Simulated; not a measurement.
# Charge state 0 of O_S in ZnS (F-43m), part 2 of 2

Aim: the structure, spin and electronic states of O_S in ZnS (F-43m) with charge 0. The model is a cell of 54 host atoms with 1 S taken out and 1 O put in.

Plane-wave PAW DFT, r2SCAN; relaxation and single points of a defect supercell.

So far: The structure; Relaxing the atoms, r2SCAN.

**3. Levels and charges at this geometry**

Level of this step: plane-wave PAW DFT, r2SCAN; single point of a neutral defect supercell on the structure relaxed with r2SCAN; PAW set soft_1.

The relaxed structure is kept and the sampling changed to a 2×2×2 shifted mesh. This run also reports how far each state near the gap is spread.

The sampling is now a 2×2×2 shifted mesh.

File q0.point/input.yaml:

```yaml
crystal:
  checkpoint: "../q0.relax.run"
  host: checkpoint
basis:
  ecutwfc: 500
  xc_grid: 2
hamiltonian:
  xc: r2scan
  pseudopotentials: { kind: paw, paw: { folder: soft_1 } }
kpoints:
  mp_grid: { grid: [2, 2, 2], shift: [0.5, 0.5, 0.5] }
scf:
  occupations: { method: fermi_dirac, width: 0.01 }
  max_iter: 100
output:
  forces: true
  eigenvalues: true
  charged_corrections:
    epsilon: 6.09
    static_epsilon: 9.21
    defect_position: [0.25, 0.583333, 0.583333]
  eigenstates: { localisation: true }
  populations: true
  band_densities: [{ bands: [v1, v1] }, { bands: [c1, c1] }]
  write_density: true
  write_potential: true
  volumetric_format: npy
checkpoint:
  read: "../q0.relax.run"
  write: "../q0.point.run"
  compress: false
  write_wavefunctions: false
  write_every: 100000
```

Launch:

```sh
$ dft run input.yaml --threads 4 --pin off --max-ram 15073MiB --backend cpu --events-out ev --progress --plain --runs-dir out
```

Numbers of over 12 decimals in the logs are rounded to 6 here.

The log of the run:

```text
[...]
crystal.checkpoint: the structure is that of <dir>, a `relax` run, at its step 6: its result, under r2scan at a charge of 0 e; 54 atoms read, 0 with a starting moment; crystal.structure_sha256 for this input is
[...]
Crystal: 54 atoms, lattice volume = 1057.178 Å³
Basis set: ecut = 500 eV, 26813 PW (Γ), exchange–correlation on 180×180×180 points (8 copies of the dense FFT grid, shifted against one another)
Bands: 297, of which v1, the nominal top of the filled ones, is band 243 counted from 1 (242 counted from 0)
Symmetry: 1 space group operations
[...]
k-points: 4 of 8 (time reversal used)
[...]
Stability of the state it starts from, as read at its close in the unpolarized treatment: not read negative (Ritz values of 1 − χ₀K, real part plus size of imaginary part, from 0.91 to 1.6, by its mixing steps under no symmetry)
[...]
SCF iter   8: F=-113963.867066 eV  HF=-113963.867066 eV  |F-HF|=1.57e-9  |Δ(HF+E_count)|=   2.12e-7  Δρ=1.95e-6  dr2=3.77e-8  dr2_τ=6.06e-10  ethr=2.06e-11  ⟨swp⟩=19.0  Hψ=12080  notcnv=0
SCF 1 converged in 8 iterations: F = -113963.867066 eV  dr2 = 3.77e-8
[...]
SCF converged after 8 iterations
Free energy (F): -113963.867066 eV
[...]
Internal energy: -113963.867066 eV  (E = F + TS)
E sigma→0 (E₀):  -113963.867066 eV
Fermi energy:    6.681132 eV
[...]
--- Forces (eV/Å), atoms counted from 1 ---
  atom   1  Zn     0.02519798     0.02751218     0.02655246
  atom   2  S     -0.02674615    -0.02422315    -0.02493056
  [... 1 atom left out ...]
  atom   4  S     -0.02530598    -0.02820516    -0.02673706
  [... 3 atoms left out ...]
  atom   8  S     -0.02263050    -0.02374659    -0.02712173
  [... 1 atom left out ...]
  atom  10  O     -0.02680206    -0.02517597    -0.03080271
  [... 3 atoms left out ...]
  atom  14  S     -0.01727605    -0.02159141    -0.02522489
  [... 2 atoms left out ...]
  atom  17  Zn     0.01508067     0.02417485     0.02666681
  [... 11 atoms left out ...]
  atom  29  Zn     0.02695244     0.01628929     0.02798200
  [... 3 atoms left out ...]
  atom  33  Zn     0.02610145     0.02564039     0.01434809
  [... 1 atom left out ...]
  atom  35  Zn     0.01400286     0.01508959     0.01576961
  [... 10 atoms left out ...]
  atom  46  S     -0.02668808    -0.02487267    -0.02310262
  [... 5 atoms left out ...]
  atom  52  S     -0.02642950    -0.02257910    -0.01874131
  [... 2 atoms left out ...]
  max |Σ_I F_I| component: 4.32e-4 eV/Å
--- Band table (eV) ---
[...]
[... further k-points left out ...]
--- Löwdin populations: 54 sites ---
  site symbol       q [e]
     0     Zn     10.6755
     1      S      7.1323
  [... 1 atom left out ...]
     3      S      7.1335
  [... 3 atoms left out ...]
     7      S      7.1335
  [... 1 atom left out ...]
     9      O      7.2725
  [... 3 atoms left out ...]
    13      S      7.1334
  [... 2 atoms left out ...]
    16     Zn     10.6537
  [... 11 atoms left out ...]
    28     Zn     10.6536
  [... 3 atoms left out ...]
    32     Zn     10.6536
  [... 1 atom left out ...]
    34     Zn     10.6526
  [... 10 atoms left out ...]
    45      S      7.1335
  [... 5 atoms left out ...]
    51      S      7.1334
  [... 2 atoms left out ...]
  spilling = 0.010379 (of n_electrons = 486.000000)
--- Band densities, each state counted as filled ---
  window                                       electrons  max residual (eV)  cut levels
  bands: [v1, v1]                               2.000000             1.4e-9           1
  bands: [c1, c1]                               2.000000             2.1e-4           0
```

It took 2.7 min on 4 threads of Arm Neoverse V2, shared host; peak memory 7.1 GiB.

The column dr2 measures how far the density is from self-consistency, as an energy; F and HF (Harris–Foulkes) agree once it is small.

Under r2SCAN at a 2×2×2 shifted mesh the largest force component on this structure is 0.03 eV/Å.

States next to the filling edge at the first k-point, on the run's own zero (eigenstates.tsv). The participation number counts the atoms that a state is spread over, of 54; bands count from 0.

| spin | band | energy (eV) | occupation | participation | largest share on | share |
| --- | --- | --- | --- | --- | --- | --- |
| both | 237 | 4.809 | 2.00 | 34.7 | S26 | 0.05 |
| both | 238 | 4.890 | 2.00 | 40.9 | S38 | 0.04 |
| both | 239 | 4.991 | 2.00 | 39.1 | S22 | 0.04 |
| both | 240 | 4.991 | 2.00 | 39.1 | S26 | 0.04 |
| both | 241 | 5.386 | 2.00 | 38.9 | S20 | 0.04 |
| both | 242 | 5.386 | 2.00 | 38.9 | S42 | 0.04 |
| both | 243 | 7.970 | 0.00 | 21.6 | O10 | 0.10 |
| both | 244 | 9.017 | 0.00 | 48.5 | Zn37 | 0.03 |
| both | 245 | 9.435 | 0.00 | 41.7 | Zn23 | 0.04 |
| both | 246 | 9.493 | 0.00 | 35.9 | Zn35 | 0.08 |
| both | 247 | 9.702 | 0.00 | 48.5 | Zn17 | 0.03 |

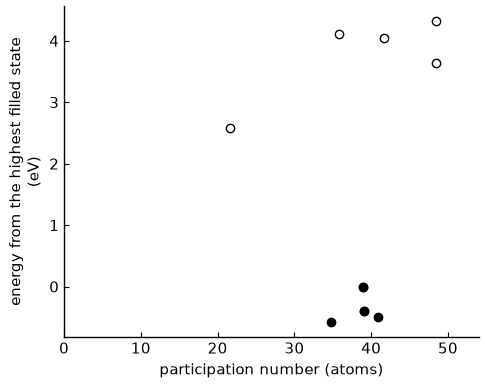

States next to the filling edge at the first k-point: energy against spread. Filled marks are occupied, open marks empty.

Under r2SCAN at the first k-point of a 2×2×2 shifted mesh, the highest filled state is spread over 39 of 54 atoms, and the lowest empty one, 2.58 eV above it, is spread over 22 of 54 atoms.

Valence electrons by atom (Löwdin), nearest atoms first, with the excess over far atoms of the same element, which can also hold differences between inequivalent host sites (the log counts sites from 0):

| atom | distance from the centre (Å) | electrons | excess |
| --- | --- | --- | --- |
| O10 | 0.01 | 7.272 | - |
| Zn33 | 2.07 | 10.654 | -0.024 |
| Zn17 | 2.07 | 10.654 | -0.024 |
| Zn35 | 2.07 | 10.653 | -0.025 |
| Zn29 | 2.08 | 10.654 | -0.024 |
| S8 | 3.75 | 7.134 | -0.001 |
| S46 | 3.75 | 7.133 | -0.001 |
| S14 | 3.75 | 7.133 | -0.001 |

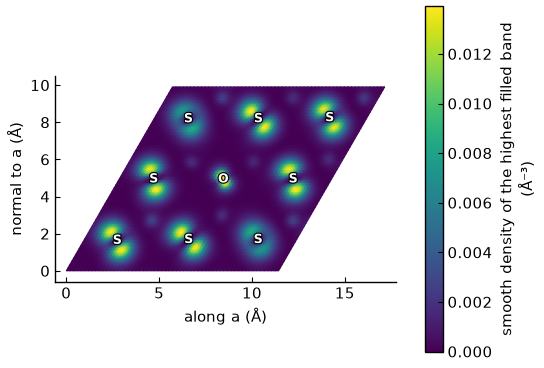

Smooth density of the highest filled band in the ac plane at fractional y = 0.583, through the centre, with atoms of S and O within 0.45 Å of it.

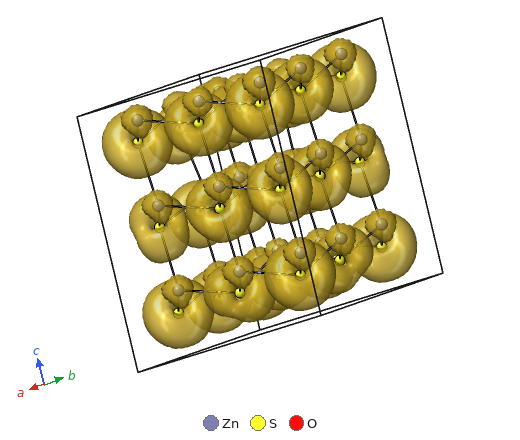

Surface of smooth density of the highest filled band = 0.0039 Å⁻³, which holds about 70 % of the integral of its size.

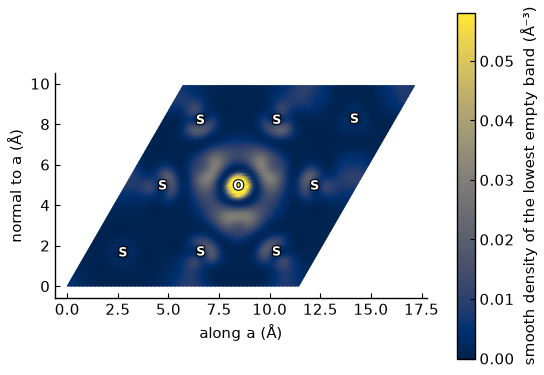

Smooth density of the lowest empty band in the ac plane at fractional y = 0.583, through the centre, with atoms of S and O within 0.45 Å of it.

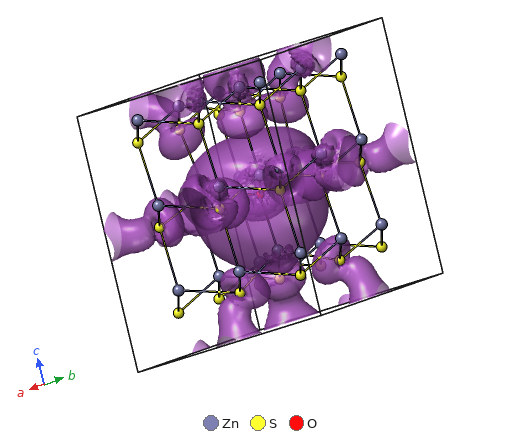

Surface of smooth density of the lowest empty band = 0.0043 Å⁻³, which holds about 70 % of the integral of its size.

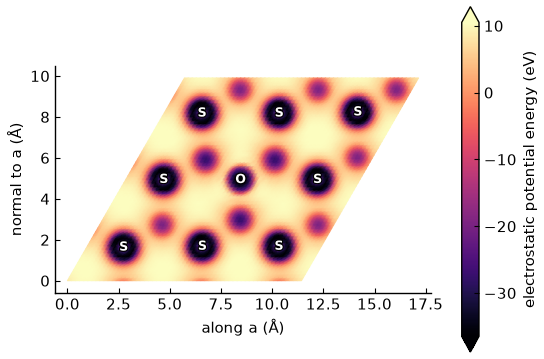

Electrostatic potential energy in the ac plane at fractional y = 0.583, through the centre, with atoms of S and O within 0.45 Å of it. With pseudopotentials it is smooth inside the atoms' cores, unlike the true potential.

From the caveats of place-levels on the r2SCAN run of this state at a 2×2×2 shifted mesh, each cut to its opening words:

- charge 0: its alignment with the host at atomic sites is doubtful: the mean over the far sites moves by -0.0607 eV from their farther parts to their nearer, more than [...]

**4. Outcome**

* charge: 0
* total moment: none, the run has no spin polarisation
* energy gained in the first finished relaxation of this state as set up: 1.32 eV, from the randomly displaced start
* largest displacement from the ideal sites: 0.27 Å
* neighbours of O10: Zn 2.06, Zn 2.07, Zn 2.07, Zn 2.07, S 3.75, S 3.75, S 3.75, S 3.76, S 3.76, S 3.76, S 3.76, S 3.76, S 3.76, S 3.76 Å
* move of O10 off its site: 0.01 Å
* highest filled state at the first k-point: spread over 39 of 54 atoms
* lowest empty state at the first k-point: 2.58 eV above it, spread over 22 of 54 atoms

What this shows: At charge 0 the cell relaxes by 1.32 eV from its start (a figure that depends in part on that start) in its first finished relaxation; after the last one (r2SCAN) atoms stand up to 0.27 Å from the ideal sites; at the first k-point the highest filled state is spread over 39 of 54 atoms and the lowest empty one lies 2.58 eV above it. place-levels (r2SCAN) holds charge 0 at 0 μB, and puts (+1/0) at 0.00 eV (with band filling) and (0/−1) at 2.71 eV (with band filling) above the valence top, with a gap of 2.70 eV. The energy fell by 1.325 eV from the randomly displaced start; against the sites as typed, Zn35 ends farthest off, by 0.27 Å, once the mean shift is taken out. Limits: r2SCAN makes the gap too small and tends to spread out bound carriers.

[Logs are printed without paths, hosts, clocks, repeated set-up lines and the standing remarks that a program may print on its own settings, such as how far it seeks lower states.]

[Hosts, paths, dates, database ids (printed as entryN), source tags and the programs' standing remarks are cut or masked in the printed files.]

[A defect's name tells the site on which it was built; relaxed atoms can leave that site.]

[For some hosts the program warned that the k-mesh of the response run may be too coarse for force constants and the static dielectric constant; such warnings are not shown here.]
